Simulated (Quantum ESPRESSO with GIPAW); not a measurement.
# How far the functional moves the shieldings of CaO

Lime (CaO), cubic, space group Fm3̄m (No. 225). Shieldings were computed by the GIPAW method with LDA, Wu-Cohen and PBE in Quantum ESPRESSO, with the atoms as given. Atoms, cutoff and mesh are the same in all of them. The shieldings leave out the macroscopic shape term, which is the same for all sites.

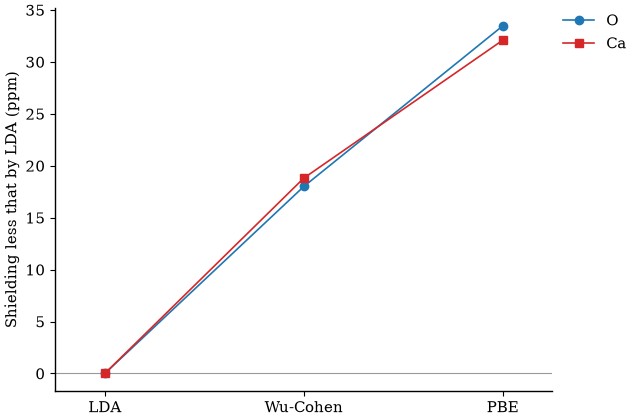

```
site        neighbours  LDA (ppm)  Wu-Cohen (ppm)  PBE (ppm)
   O  six Ca at 2.41 Å     −185.3          −167.3     −151.8
  Ca   six O at 2.41 Å      934.0           952.8      966.1
```

O answers more to the functional: its shielding spans 33.5 ppm, that of Ca 32.1 ppm. A reference compound computed with the same functional takes up part of such changes, so shifts agree better than shieldings.

Wall times in the study that this comes from, which may hold more runs than are used here (CaO, 2 atoms, k-mesh 6×6×6, cutoff 55 Ry), all on 4 MPI ranks of Intel Xeon Platinum 8259CL at 2.50GHz (Skylake/Cascade Lake), shared host:

| program | run | level | wall time |
| --- | --- | --- | --- |
| Quantum ESPRESSO's pw.x | SCF | PBE | 16 s |
| Quantum ESPRESSO's gipaw.x | NMR shieldings | PBE | 25 s |
| Quantum ESPRESSO's pw.x | SCF | LDA | 9.4 s |
| Quantum ESPRESSO's gipaw.x | NMR shieldings | LDA | 25 s |
| Quantum ESPRESSO's pw.x | SCF | Wu-Cohen | 14 s |
| Quantum ESPRESSO's gipaw.x | NMR shieldings | Wu-Cohen | 25 s |

Each time is that of one step. Some steps read the files of earlier runs, which need not all be listed here.

[This study's Quantum ESPRESSO runs used a patched development version (8.0dev).]
